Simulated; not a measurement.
## F_i (9-fold void) (0) in a 72-atom cell of CsAlF4 (P-62m)

Wanted: the geometry of F_i (9-fold void) at charge 0 in CsAlF4 (P-62m), and the states that it brings. We take a cell of 72 host atoms with 1 F put in.

Program: an electronic-structure code. Level of theory: plane-wave PAW DFT, PBEsol and LDA; relaxation and single points of a defect supercell. Results are calculated unless marked as measured.

### Step 1. The starting structure

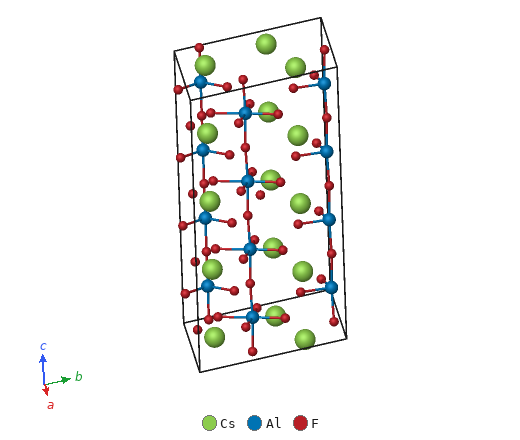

The starting structure, seen slightly off an axis (caesium green, aluminium blue, fluorine red). Bonds to atoms that aren't drawn are left out. Some periodic images of atoms are drawn too.

The cell holds 73 atoms: 12 Cs, 12 Al and 49 F. Its edges and angles: a = 9.436 Å, b = 9.436 Å, c = 14.886 Å, α = 90.0°, β = 90.0°, γ = 120.0°. It derives from CsAlF4 (space group P-62m). Nearest the centre at fractional (0.667, 0.333, 0.625): F73 at 0.00 Å, F50 at 2.76 Å, F68 at 2.76 Å, F45 at 2.76 Å, F63 at 2.76 Å, F49 at 2.76 Å, F67 at 2.76 Å, Cs39 at 2.80 Å.

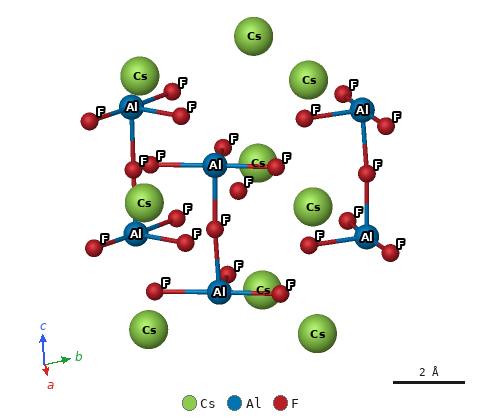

The atoms within 5 Å of the centre.

Structure file:

```xyz
73
Lattice="9.4361 0.0000 0.0000 -4.7181 8.1719 0.0000 0.0000 0.0000 14.8865" Properties=species:S:1:pos:R:3 pbc="T T T"
Cs   -2.6842    4.6491    1.8608
Cs    2.0339    3.5228    1.8608
Cs    5.3684    0.0000    1.8608
Al    2.0652    0.0000    0.0000
Al    3.6855    6.3834    0.0000
Al   -1.0326    1.7885    0.0000
F     1.9888    0.0000    1.8608
F    -0.9944    1.7223    1.8608
F     3.2569    1.2954    0.0000
F    -3.9817    6.8965    0.0000
F     7.9634    0.0000    0.0000
F    -0.5066    3.4682    0.0000
F     4.2114    4.7037    0.0000
F     6.6859    2.1728    0.0000
F     3.7237    6.4496    1.8608
F     1.9678    5.9991    0.0000
F    -1.4612    6.8765    0.0000
F     0.7364    1.2754    0.0000
Cs   -2.6842    4.6491    5.5824
Cs    2.0339    3.5228    5.5824
Cs    5.3684    0.0000    5.5824
Al    2.0652    0.0000    3.7216
Al    3.6855    6.3834    3.7216
Al   -1.0326    1.7885    3.7216
F     1.9888    0.0000    5.5824
F    -0.9944    1.7223    5.5824
F     3.2569    1.2954    3.7216
F    -3.9817    6.8965    3.7216
F     7.9634    0.0000    3.7216
F    -0.5066    3.4682    3.7216
F     4.2114    4.7037    3.7216
F     6.6859    2.1728    3.7216
F     3.7237    6.4496    5.5824
F     1.9678    5.9991    3.7216
F    -1.4612    6.8765    3.7216
F     0.7364    1.2754    3.7216
Cs   -2.6842    4.6491    9.3040
Cs    2.0339    3.5228    9.3040
Cs    5.3684    0.0000    9.3040
Al    2.0652    0.0000    7.4432
Al    3.6855    6.3834    7.4432
Al   -1.0326    1.7885    7.4432
F     1.9888    0.0000    9.3040
F    -0.9944    1.7223    9.3040
F     3.2569    1.2954    7.4432
F    -3.9817    6.8965    7.4432
F     7.9634    0.0000    7.4432
F    -0.5066    3.4682    7.4432
F     4.2114    4.7037    7.4432
F     6.6859    2.1728    7.4432
F     3.7237    6.4496    9.3040
F     1.9678    5.9991    7.4432
F    -1.4612    6.8765    7.4432
F     0.7364    1.2754    7.4432
Cs   -2.6842    4.6491   13.0257
Cs    2.0339    3.5228   13.0257
Cs    5.3684    0.0000   13.0257
Al    2.0652    0.0000   11.1649
Al    3.6855    6.3834   11.1649
Al   -1.0326    1.7885   11.1649
F     1.9888    0.0000   13.0257
F    -0.9944    1.7223   13.0257
F     3.2569    1.2954   11.1649
F    -3.9817    6.8965   11.1649
F     7.9634    0.0000   11.1649
F    -0.5066    3.4682   11.1649
F     4.2114    4.7037   11.1649
F     6.6859    2.1728   11.1649
F     3.7237    6.4496   13.0257
F     1.9678    5.9991   11.1649
F    -1.4612    6.8765   11.1649
F     0.7364    1.2754   11.1649
F     4.7181    2.7240    9.3040
```

Known beforehand: the electronic dielectric constant, (2.16, 2.16, 2.23), and the static one, (6.67, 6.67, 8.00), computed on the host (DFPT, PBEsol).

The cell's shortest repeat is 9.4 Å.

The total moment is held at 1 μB.

### Step 2. Relaxing the atoms, PBEsol

The atoms start from small random displacements, which break the site symmetry. Forces are taken at one point at (¼, ¼, ¼). The electron count is odd, so at least one spin is unpaired; this run locks the moment at 1 μB.

The input, q0_M1.relax/input.yaml:

```yaml
crystal:
  lattice:
    - [9.43611706, 3.0e-08, 0.0]
    - [-4.71805856, 8.17191707, 0.0]
    - [0.0, 0.0, 3.72161862]
  atoms:
    - { symbol: Cs, position: [0.0, 0.56891567, 0.5] }
    - { symbol: Cs, position: [0.43108433, 0.43108433, 0.5] }
    - { symbol: Cs, position: [0.56891567, 0.0, 0.5] }
    - { symbol: Al, position: [0.21885708, 0.0, 0.0] }
    - { symbol: Al, position: [0.78114292, 0.78114292, 0.0] }
    - { symbol: Al, position: [0.0, 0.21885708, 0.0] }
    - { symbol: F, position: [0.21076348, 0.0, 0.5] }
    - { symbol: F, position: [0.0, 0.21076348, 0.5] }
    - { symbol: F, position: [0.42440629, 0.15851452, 0.0] }
    - { symbol: F, position: [0.0, 0.84392516, 0.0] }
    - { symbol: F, position: [0.84392516, 0.0, 0.0] }
    - { symbol: F, position: [0.15851452, 0.42440629, 0.0] }
    - { symbol: F, position: [0.73410823, 0.57559371, 0.0] }
    - { symbol: F, position: [0.84148548, 0.26589177, 0.0] }
    - { symbol: F, position: [0.78923652, 0.78923652, 0.5] }
    - { symbol: F, position: [0.57559371, 0.73410823, 0.0] }
    - { symbol: F, position: [0.26589177, 0.84148548, 0.0] }
    - { symbol: F, position: [0.15607484, 0.15607484, 0.0] }
  supercell: [1, 1, 4]
  defects:
    - { interstitial: { symbol: F, position: [0.666667, 0.333333, 0.625] } }
basis:
  ecutwfc: 420
  xc_grid: 2
hamiltonian:
  xc: pbesol
kpoints:
  mp_grid: { grid: [1, 1, 1], shift: [0.25, 0.25, 0.25] }
magnetization:
  spin_polarized: true
  initial_magnetization: 1
  spin_locking: { lock_magnetization: hard }
scf:
  occupations: { method: fixed }
  max_iter: 100
output:
  forces: true
  charged_corrections: { epsilon: [2.16, 2.16, 2.23], static_epsilon: [6.67, 6.67, 8.0] }
relax:
  f_tol: 0.02
  max_steps: 80
  random_displacement: { seed: 212 }
checkpoint:
  write: "../q0_M1.relax.run"
  compress: false
  write_wavefunctions: true
  write_every: 100000
```

Run with:

```
dft run input.yaml --threads 4 --pin off --max-ram 6594MiB --backend cpu --events-out ev --progress --plain --runs-dir out
```

Numbers of over 12 decimals in the logs are rounded to 6 here.

The log of the run:

```text
[... repeated set-up lines and file paths are left out, and long positions are rounded to six places ...]
Engine: dft, aarch64-unknown-linux-gnu
Pseudopotentials: kind: paw
Pseudopotential: Cs, paw, valence charge 9, recommended cutoff 420 eV (normal), Cs.paw
Pseudopotential: Al, paw, valence charge 3, recommended cutoff 420 eV (normal), Al.paw
Pseudopotential: F, paw, valence charge 7, recommended cutoff 420 eV (normal), F.paw
Functional definition: PBEsol
  exchange = pbesol_x
  correlation = pbesol_c
Crystal: 73 atoms, lattice volume = 1147.913 Å³
Basis set: ecut = 420 eV, 22453 PW (Γ), exchange–correlation on 128×128×200 points (8 copies of the dense FFT grid, shifted against one another)
Bands: 317, of which v1, the nominal top of the filled ones, is band 244 counted from 1 (243 counted from 0)
Symmetry: 1 space group operations
k-points: 1
Non-local potential: Cs, projectors of the file, l = 0: 3, l = 1: 2, l = 2: 2, l = 3: 2
Non-local potential: Al, projectors of the file, l = 0: 2, l = 1: 2, l = 2: 1
Non-local potential: F, projectors of the file, l = 0: 2, l = 1: 2, l = 2: 1
PAW form: soft (Blöchl's): semilocal exchange-correlation on the pseudo side does not see the compensation charge
PAW frozen core: Cs, regenerated for the run's functional, and the local potential with it (the file was generated under x = pbe(κ = 0.804, μ = 0.219515), c = pbe(β = 0.066725))
PAW frozen core: Al, regenerated for the run's functional, and the local potential with it (the file was generated under x = pbe(κ = 0.804, μ = 0.219515), c = pbe(β = 0.066725))
PAW frozen core: F, regenerated for the run's functional, and the local potential with it (the file was generated under x = pbe(κ = 0.804, μ = 0.219515), c = pbe(β = 0.066725))
PAW one-centre angular grid: Cs, 194 points (default); XC on 64 Gauss nodes
PAW one-centre angular grid: Al, 110 points (default); XC on 64 Gauss nodes
PAW one-centre angular grid: F, 110 points (default); XC on 64 Gauss nodes
Initial density: superposition of atomic densities (chi_scale 0.1, normalization cell, long waves kept (reshape's long-wave potential 0.79 eV rms))
Starting moments: Σ|m| = 1 μB on 73 of 73 sites
Initial wavefunctions: pseudopotential atomic-orbital guess
Functional: x = pbesol(κ = 0.804, μ = 0.123457), c = pbesol(β = 0.046)
SCF iter   1: F=—  HF=-112701.683070 eV  |F-HF|=—  |Δ(HF+E_count)|=         —  Δρ=3.80e-2 (↑3.47e-2 ↓3.80e-2)  dr2=1.46e2  dr2_m=3.59e-1  M=1.000 μB ∫|m|=1.063 μB  β_m=0.30  ethr=3.10e-3  ⟨swp⟩=6.0  Hψ=2052  notcnv=0  defer=138
preconditioner: auto → Resta (q_TF=auto, 2.365 Å⁻¹)  ε∞=3.9  [insulator: Δε(μ)=0.188 eV  Ē_g=13.940 eV  n_scr=262 (ndim 8)  ℏωp=23.6 eV  f_vac=0.047  ε∞_Penn≈3.9]
spin=Collinear: Resta preconditioning applied to the charge; magnetization (m = ρ↑ − ρ↓) channel mixes plain (no charge-response kernel on spin).
SCF iter   2: F=—  HF=-112675.683298 eV  |F-HF|=—  |Δ(HF+E_count)|=    2.60e1  Δρ=2.16e-2 (↑1.73e-2 ↓2.16e-2)  dr2=6.59e1  dr2_m=3.90e-1  M=1.000 μB ∫|m|=1.075 μB  β_m=0.49  ethr=3.10e-3  ⟨swp⟩=2.0  Hψ=1063  notcnv=0  defer=138
SCF iter   3: F=—  HF=-112657.502604 eV  |F-HF|=—  |Δ(HF+E_count)|=    1.82e1  Δρ=3.17e-2 (↑1.26e-2 ↓3.17e-2)  dr2=2.39e1  dr2_m=1.97e0  M=1.000 μB ∫|m|=1.185 μB  β_m=0.49  ethr=3.10e-3  ⟨swp⟩=3.0  Hψ=1160  notcnv=0  defer=139
SCF iter   4: F=—  HF=-112651.736514 eV  |F-HF|=—  |Δ(HF+E_count)|=    5.77e0  Δρ=2.50e-2 (↑9.90e-3 ↓2.50e-2)  dr2=1.50e1  dr2_m=1.03e0  M=1.000 μB ∫|m|=1.180 μB  β_m=0.44  ethr=3.10e-3  ⟨swp⟩=3.0  Hψ=1150  notcnv=0  defer=138
SCF iter   5: F=—  HF=-112650.221178 eV  |F-HF|=—  |Δ(HF+E_count)|=    1.52e0  Δρ=1.91e-2 (↑4.24e-3 ↓1.91e-2)  dr2=5.22e0  dr2_m=9.82e-1  M=1.000 μB ∫|m|=1.163 μB  β_m=0.44  ethr=3.09e-3  ⟨swp⟩=3.0  Hψ=1039  notcnv=0  defer=140
SCF iter   6: F=—  HF=-112649.406079 eV  |F-HF|=—  |Δ(HF+E_count)|=   8.15e-1  Δρ=1.25e-2 (↑2.75e-3 ↓1.25e-2)  dr2=2.26e0  dr2_m=4.51e-1  M=1.000 μB ∫|m|=1.146 μB  β_m=0.72  ethr=1.07e-3  ⟨swp⟩=4.0  Hψ=867  notcnv=0  defer=143
SCF iter   7: F=—  HF=-112649.032648 eV  |F-HF|=—  |Δ(HF+E_count)|=   3.73e-1  Δρ=2.79e-3 (↑1.26e-3 ↓2.79e-3)  dr2=1.66e-1  dr2_m=1.75e-2  M=1.000 μB ∫|m|=1.104 μB  β_m=0.76  ethr=4.64e-4  ⟨swp⟩=5.5  Hψ=900  notcnv=0  defer=143
SCF iter   8: F=—  HF=-112649.009777 eV  |F-HF|=—  |Δ(HF+E_count)|=   2.29e-2  Δρ=2.26e-3 (↑1.04e-3 ↓2.26e-3)  dr2=4.87e-2  dr2_m=1.63e-2  M=1.000 μB ∫|m|=1.084 μB  β_m=0.88  ethr=3.41e-5  ⟨swp⟩=5.5  Hψ=1121  notcnv=0  defer=143
SCF iter   9: F=—  HF=-112649.012837 eV  |F-HF|=—  |Δ(HF+E_count)|=   3.06e-3  Δρ=2.63e-3 (↑8.07e-4 ↓2.63e-3)  dr2=8.00e-2  dr2_m=1.31e-2  M=1.000 μB ∫|m|=1.081 μB  β_m=0.73  ethr=1.00e-5  ⟨swp⟩=5.5  Hψ=991  notcnv=0  defer=143
SCF iter  10: F=—  HF=-112649.008999 eV  |F-HF|=—  |Δ(HF+E_count)|=   3.84e-3  Δρ=2.24e-3 (↑4.73e-4 ↓2.24e-3)  dr2=4.36e-2  dr2_m=1.23e-2  M=1.000 μB ∫|m|=1.087 μB  β_m=0.55  ethr=1.00e-5  ⟨swp⟩=4.0  Hψ=945  notcnv=0  defer=143
SCF iter  11: F=—  HF=-112649.005015 eV  |F-HF|=—  |Δ(HF+E_count)|=   3.98e-3  Δρ=1.13e-3 (↑2.11e-4 ↓1.13e-3)  dr2=1.18e-2  dr2_m=3.52e-3  M=1.000 μB ∫|m|=1.084 μB  β_m=0.69  ethr=8.96e-6  ⟨swp⟩=3.0  Hψ=921  notcnv=0  defer=143
SCF iter  12: F=—  HF=-112649.004670 eV  |F-HF|=—  |Δ(HF+E_count)|=   3.45e-4  Δρ=9.56e-4 (↑1.10e-4 ↓9.56e-4)  dr2=1.11e-2  dr2_m=2.21e-3  M=1.000 μB ∫|m|=1.080 μB  β_m=0.55  ethr=2.43e-6  ⟨swp⟩=4.0  Hψ=774  notcnv=0  defer=143
SCF iter  13: F=—  HF=-112649.004294 eV  |F-HF|=—  |Δ(HF+E_count)|=   3.76e-4  Δρ=2.31e-4 (↑7.13e-5 ↓2.31e-4)  dr2=7.32e-4  dr2_m=1.05e-4  M=1.000 μB ∫|m|=1.082 μB  β_m=0.51  ethr=2.27e-6  ⟨swp⟩=2.0  Hψ=895  notcnv=0  defer=143
SCF iter  14: F=—  HF=-112649.004523 eV  |F-HF|=—  |Δ(HF+E_count)|=   2.29e-4  Δρ=1.38e-4 (↑3.33e-5 ↓1.38e-4)  dr2=1.58e-4  dr2_m=4.88e-5  M=1.000 μB ∫|m|=1.081 μB  β_m=0.49  ethr=1.50e-7  ⟨swp⟩=2.0  Hψ=1060  notcnv=0  defer=143
SCF iter  15: F=—  HF=-112649.004533 eV  |F-HF|=—  |Δ(HF+E_count)|=   1.01e-5  Δρ=1.50e-4 (↑1.90e-5 ↓1.50e-4)  dr2=2.02e-4  dr2_m=5.72e-5  M=1.000 μB ∫|m|=1.081 μB  β_m=0.60  ethr=3.24e-8  ⟨swp⟩=2.0  Hψ=926  notcnv=0  defer=143
SCF iter  16: F=—  HF=-112649.004535 eV  |F-HF|=—  |Δ(HF+E_count)|=   2.74e-6  Δρ=8.71e-5 (↑2.23e-5 ↓8.71e-5)  dr2=6.24e-5  dr2_m=1.73e-5  M=1.000 μB ∫|m|=1.081 μB  β_m=0.51  ethr=3.24e-8  ⟨swp⟩=2.0  Hψ=953  notcnv=0  defer=143
SCF iter  17: F=—  HF=-112649.004530 eV  |F-HF|=—  |Δ(HF+E_count)|=   5.03e-6  Δρ=3.14e-5 (↑8.53e-6 ↓3.14e-5)  dr2=7.12e-6  dr2_m=2.74e-6  M=1.000 μB ∫|m|=1.081 μB  β_m=0.60  ethr=2.05e-9  ⟨swp⟩=2.0  Hψ=2005  notcnv=0
[...]
relax step   2: F+E_penalty+E_count = -112649.93390038 eV  Δ(F+E_penalty+E_count) = -9.294e-1 eV  max|allowed force component| = 1.218e0 eV/Å  Δτ_max = 0.1986 Å  (10 SCF iters, dr2 threshold 1.00e-4 eV, accepted)
relax step   3: F+E_penalty+E_count = -112650.55562200 eV  Δ(F+E_penalty+E_count) = -6.217e-1 eV  max|allowed force component| = 2.259e-1 eV/Å  Δτ_max = 0.1228 Å  (12 SCF iters, dr2 threshold 9.27e-5 eV, accepted)
relax step   4: F+E_penalty+E_count = -112650.58289030 eV  Δ(F+E_penalty+E_count) = -2.727e-2 eV  max|allowed force component| = 2.015e-1 eV/Å  Δτ_max = 0.2000 Å  (13 SCF iters, dr2 threshold 3.19e-6 eV, accepted)
relax step   5: F+E_penalty+E_count = -112650.59301135 eV  Δ(F+E_penalty+E_count) = -1.012e-2 eV  max|allowed force component| = 2.118e-1 eV/Å  Δτ_max = 0.0786 Å  (10 SCF iters, dr2 threshold 2.54e-6 eV, accepted)
relax step   6: F+E_penalty+E_count = -112650.61991739 eV  Δ(F+E_penalty+E_count) = -2.691e-2 eV  max|allowed force component| = 2.583e-1 eV/Å  Δτ_max = 0.1957 Å  (9 SCF iters, dr2 threshold 3.57e-5 eV, accepted)
relax step   7: F+E_penalty+E_count = -112650.67375431 eV  Δ(F+E_penalty+E_count) = -5.384e-2 eV  max|allowed force component| = 3.920e-1 eV/Å  Δτ_max = 0.1951 Å  (9 SCF iters, dr2 threshold 6.67e-5 eV, accepted)
relax step   8: F+E_penalty+E_count = -112650.73976927 eV  Δ(F+E_penalty+E_count) = -6.601e-2 eV  max|allowed force component| = 4.486e-1 eV/Å  Δτ_max = 0.1949 Å  (7 SCF iters, dr2 threshold 1.00e-4 eV, accepted)
relax step   9: F+E_penalty+E_count = -112650.77190918 eV  Δ(F+E_penalty+E_count) = -3.214e-2 eV  max|allowed force component| = 4.562e-1 eV/Å  Δτ_max = 0.1954 Å  (7 SCF iters, dr2 threshold 1.00e-4 eV, accepted)
relax step  10: F+E_penalty+E_count = -112650.79960332 eV  Δ(F+E_penalty+E_count) = -2.769e-2 eV  max|allowed force component| = 1.428e-1 eV/Å  Δτ_max = 0.2000 Å  (6 SCF iters, dr2 threshold 1.00e-4 eV, accepted)
relax step  11: F+E_penalty+E_count = -112650.80497850 eV  Δ(F+E_penalty+E_count) = -5.375e-3 eV  max|allowed force component| = 6.935e-2 eV/Å  Δτ_max = 0.0336 Å  (7 SCF iters, dr2 threshold 2.00e-6 eV, accepted)
relax step  12: F+E_penalty+E_count = -112650.80105469 eV  Δ(F+E_penalty+E_count) = +3.924e-3 eV  max|allowed force component| = 2.040e-1 eV/Å  Δτ_max = 0.0684 Å  (8 SCF iters, dr2 threshold 4.71e-7 eV, rejected (line search))
relax step  13: F+E_penalty+E_count = -112650.80854608 eV  Δ(F+E_penalty+E_count) = -3.568e-3 eV  max|allowed force component| = 3.602e-2 eV/Å  Δτ_max = 0.0271 Å  (9 SCF iters, accepted)
relax step  14: F+E_penalty+E_count = -112650.80871396 eV  Δ(F+E_penalty+E_count) = -1.679e-4 eV  max|allowed force component| = 6.177e-2 eV/Å  Δτ_max = 0.0231 Å  (8 SCF iters, accepted)
relax step  15: F+E_penalty+E_count = -112650.80961826 eV  Δ(F+E_penalty+E_count) = -9.043e-4 eV  max|allowed force component| = 1.349e-2 eV/Å  Δτ_max = 0.0177 Å  (6 SCF iters, dr2 threshold 1.03e-6 eV, accepted)
iter 1 solved again at ethr=8.71e-11 eV; its pass at ethr=3.10e-3 eV (dr2=4.24e-7 eV) is discarded
SCF iter   1: F=—  HF=-112650.809618 eV  |F-HF|=—  |Δ(HF+E_count)|=         —  Δρ=3.30e-6 (↑2.79e-6 ↓3.30e-6)  dr2=4.24e-7  dr2_m=1.35e-8  M=1.000 μB ∫|m|=1.090 μB  β_m=0.30  ethr=8.71e-11  ⟨swp⟩=1.0  Hψ=1438  notcnv=0  defer=130
SCF iter   2: F=—  HF=-112650.809618 eV  |F-HF|=—  |Δ(HF+E_count)|=   1.31e-7  Δρ=2.39e-6 (↑2.04e-6 ↓2.39e-6)  dr2=2.64e-7  dr2_m=7.07e-9  M=1.000 μB ∫|m|=1.090 μB  β_m=0.65  ethr=8.71e-11  ⟨swp⟩=1.0  Hψ=504  notcnv=0  defer=130
SCF iter   3: F=-112650.809618 eV  HF=-112650.809618 eV  |F-HF|=2.81e-9  |Δ(HF+E_count)|=   2.91e-7  Δρ=1.37e-6 (↑8.40e-7 ↓1.37e-6)  dr2=4.42e-8  dr2_m=2.09e-9  M=1.000 μB ∫|m|=1.090 μB  ethr=2.05e-11  ⟨swp⟩=2.0  Hψ=1562  notcnv=0
SCF 16 converged in 3 iterations: F = -112650.809618 eV  dr2 = 4.42e-8
relax step  16: F+E_penalty+E_count = -112650.80961836 eV  Δ(F+E_penalty+E_count) = -9.895e-8 eV  max|allowed force component| = 1.345e-2 eV/Å  Δτ_max = 0.0000 Å  (3 SCF iters, accepted)
NSCF: frozen V_eff on 1 k-points
the band table was solved once a step of the walk had ended and its energy, with any forces and stress, was formed, with the checks that follow a solve (2849 applications of the Hamiltonian). They found nothing against the state; [...]
SCF converged after 3 iterations
Magnetization: 1.0000 μB (244.0000 up, 243.0000 down)
Absolute magnetization: 1.0915 μB (∫|ρ↑−ρ↓|, with the PAW one-centre terms)
Spin contamination: 0.0021 ħ² per cell (⟨S²⟩ above its minimum at these occupations)
Per-site moments (μB) at R_I (Å): [(1.634808396477369e-6, 1.274001), (3.5926355757380834e-6, 1.271952), (5.767082175947027e-7, 1.277901), [... 70 left out ...]
Free energy (F): -112650.809618 eV
Harris-Foulkes:  -112650.809618 eV  (|F-HF|=2.81e-9)
Internal energy: -112650.809618 eV  (E = F + TS)
E sigma→0 (E₀):  -112650.809618 eV
Fermi energy:    1.904308 (↑ 1.797362, ↓ 1.904308) eV
--- Per-component energies (eV) ---
  E_band       = -2367.197388
  E_kinetic    = 12190.401515
  E_local      = -39147.954026  (includes V_loc(G=0)·N_el)
  E_nonlocal   = 4099.767523
  E_hartree    = 15454.289678
  E_xc         = -6430.230556
  E_vxc        = -6875.757868  (∫ρ·V_xc dr)
  E_paw        = -74758.934034  (= ΣΔE_a)
  E_vpaw       = -3542.334662  (= ΣTr[D̂ρ^β])
  E_aug_tail   = 0.101250  (compensation charges beyond the density's cutoff)
  E_ewald      = -24062.290247
  E_core_change = 4.039278  (= ΣΔE_core)
  E_smearing   = -0.000000  (= −TS)
  E_closure    = 0.000000  (closes the sum)
  Σ components = -112650.809618   (vs F -112650.809618, Δ=0.00e0)
--- Forces (eV/Å), atoms counted from 1 ---
  atom   1  Cs     0.00204730     0.00154359    -0.00314186
  atom   2  Cs     0.00039516     0.00194205    -0.00248603
  [... 34 atoms left out ...]
  atom  37  Cs     0.00185300     0.00789761    -0.00460567
  atom  38  Cs    -0.00086324     0.00482181    -0.00244945
  atom  39  Cs     0.00047729    -0.00654029    -0.00535438
  [... 5 atoms left out ...]
  atom  45  F     -0.00021882     0.00174030    -0.00093063
  [... 3 atoms left out ...]
  atom  49  F      0.00079882    -0.00169688     0.00007242
  atom  50  F      0.00109333    -0.00271939     0.00334553
  [... 12 atoms left out ...]
  atom  63  F     -0.00143817    -0.00315687     0.00105381
  [... 3 atoms left out ...]
  atom  67  F      0.00075555    -0.00233939    -0.00113652
  atom  68  F      0.00243951    -0.00096581     0.00091064
  [... 4 atoms left out ...]
  atom  73  F     -0.00194396     0.00153339    -0.00225832
  max |Σ_I F_I| component: 1.66e-4 eV/Å
--- Band table (eV) ---
  k-point 0 ↑: bands = ["-19.9962", "-19.8635", "-19.7620", "-19.6491", [... 309 left out ...] "14.1952", "14.2409", "14.2724", "14.3019"]
  k-point 0 ↓: bands = ["-19.9796", "-19.8614", "-19.7583", "-19.6465", [... 309 left out ...] "14.1988", "14.2438", "14.2741", "14.3060"]
--- Relaxed structure (16 steps of the walk, 15 accepted, 0 SCFs on fresh bases) ---
  F+E_penalty+E_count = -112650.80961836 eV   max|allowed force component| = 1.345e-2 eV/Å
  atoms:
    - { symbol: Cs, position: [-0.000223, 0.569502, 0.125094] }
    - { symbol: Cs, position: [0.432122, 0.432615, 0.124996] }
    [... 34 atoms left out ...]
    - { symbol: Cs, position: [0.023444, 0.581979, 0.621941] }
    - { symbol: Cs, position: [0.462776, 0.412339, 0.625665] }
    - { symbol: Cs, position: [0.540072, -0.046276, 0.622710] }
    [... 5 atoms left out ...]
    - { symbol: F, position: [0.423467, 0.157124, 0.496168] }
    [... 3 atoms left out ...]
    - { symbol: F, position: [0.738308, 0.577212, 0.497098] }
    - { symbol: F, position: [0.843962, 0.267847, 0.489790] }
    [... 12 atoms left out ...]
    - { symbol: F, position: [0.420685, 0.153268, 0.756308] }
    [... 3 atoms left out ...]
    - { symbol: F, position: [0.736133, 0.578428, 0.754938] }
    - { symbol: F, position: [0.838470, 0.266700, 0.764323] }
    [... 4 atoms left out ...]
    - { symbol: F, position: [0.726827, 0.292360, 0.660083] }
```

It took 9.4 min on 4 threads of Arm Neoverse V2, shared host; peak memory 3.8 GiB; 37 min of CPU time.

(Continued in part 2 of 2.)

[Logs are printed without paths, hosts, clocks, repeated set-up lines and the standing remarks that a program may print on its own settings, such as how far it seeks lower states.]

[Hosts, paths, dates, database ids (printed as entryN), source tags and the programs' standing remarks are cut or masked in the printed files.]

[A defect's name tells the site on which it was built; relaxed atoms can leave that site.]

[For some hosts the program warned that the k-mesh of the response run may be too coarse for force constants and the static dielectric constant; such warnings are not shown here.]
